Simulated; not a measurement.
## MgO (Periclase, Fm-3m): gap on mesh against volume, fitted and tested on a withheld row

The database entry behind the starting cell differs from later determinations by our own check (about 0.1 % long), so it need not match the best structure at ambient conditions.

System: MgO (Periclase, Fm-3m), 1 O and 1 Mg in the cell. From the study “Phonons of MgO (Periclase, Fm-3m) against volume”.

Method: DFT PBEsol, scalar-relativistic, plane waves, PAW; PAW set soft_1. Settings shared by all rows: cutoff 420 eV. The PAW files were made for PBE; the program adapts parts of them to the functional of the run, but their partial waves stay those of PBE, an approximation that was not tested in this session. Only the zone centre was solved, so an instability at another wavevector cannot show here.

Each row is one cell with its response, relaxed at fixed volume as far as symmetry leaves anything free; energies are extrapolated to zero smearing, and E0 is that at rest; shape and atoms are relaxed in each cell where symmetry leaves them free.

Computed values, one withheld:

```tsv
volume (Å³/atom)	gap on mesh (eV)
8.4243	5.701
8.6115	5.464
8.7987	5.238
8.9859	5.022
9.1731	4.817
9.2668	4.717
9.3604	4.620
9.5476	4.432
9.7348	4.253
9.922	?
```

Q: What gap on mesh should the row at volume = 9.922 Å³/atom hold? Fit a suitable law to the other rows.

**Law.** While the same band edges bound the gap, it moves smoothly with the deformation; a parabola in u = ln(V/9.2668) holds the slope and its change. In symbols, E_g = c0 + c1 u + c2 u², with gap on mesh in eV.

**Fit.** Least squares on 9 rows gives c0 = 4.71704, c1 = -9.72717 and c2 = 6.24521.

```tsv
volume (Å³/atom)	u	computed	fit	computed − fit
8.4243	-0.095318	5.701	5.7010	0.0000
8.6115	-0.07334	5.464	5.4640	0.0000
8.7987	-0.051834	5.238	5.2380	0.0000
8.9859	-0.030781	5.022	5.0224	-0.0004
9.1731	-0.010163	4.817	4.8165	0.0005
9.2668	0	4.717	4.7170	0.0000
9.3604	0.01005	4.620	4.6199	0.0001
9.5476	0.029852	4.432	4.4322	-0.0002
9.7348	0.049269	4.253	4.2530	0.0000
```

The slope at u = 0 is -9.73 eV per unit of ln V, the volume deformation potential of the gap.

**Prediction.** At volume = 9.922 Å³/atom, u = 0.068316, so the law predicts 4.0817 eV. The computed value is 4.083 eV, 0.0013 above the prediction (under 0.1 % of it). The row lies beyond the fitted rows, so this is an extrapolation. The miss is 6.2 times the rms residual of the fit, 0.0002.

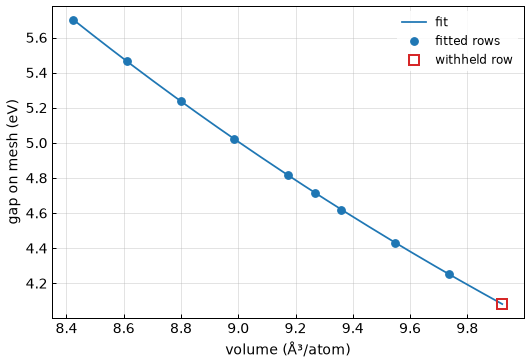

The rows, the fitted law and the withheld row.

Measured cost of this study's runs, whether or not they are used above (PBEsol, MgO, 2 atoms, cutoff 420 eV), all on 4 threads of Arm Neoverse N1, shared host:

| run | k-mesh | runs | wall time |
| --- | --- | --- | --- |
| cell relaxation | 10×10×10 | 1 | 2.2 s |
| cell relaxation | 12×12×12 | 1 | 1.5 s |
| DFPT phonons and Raman tensors | 12×12×12 | 1 | 1.7 min |
| SCF | 12×12×12 | 9 | 0.61 to 1.2 s each |
| DFPT phonons | 12×12×12 | 9 | 6.5 to 8.6 s each |

[Logs are printed without paths, hosts, clocks, repeated set-up lines and the standing remarks that a program may print on its own settings, such as how far it seeks lower states.]

[Hosts, paths, dates, database ids (printed as entryN), source tags and the programs' standing remarks are cut or masked in the printed files.]
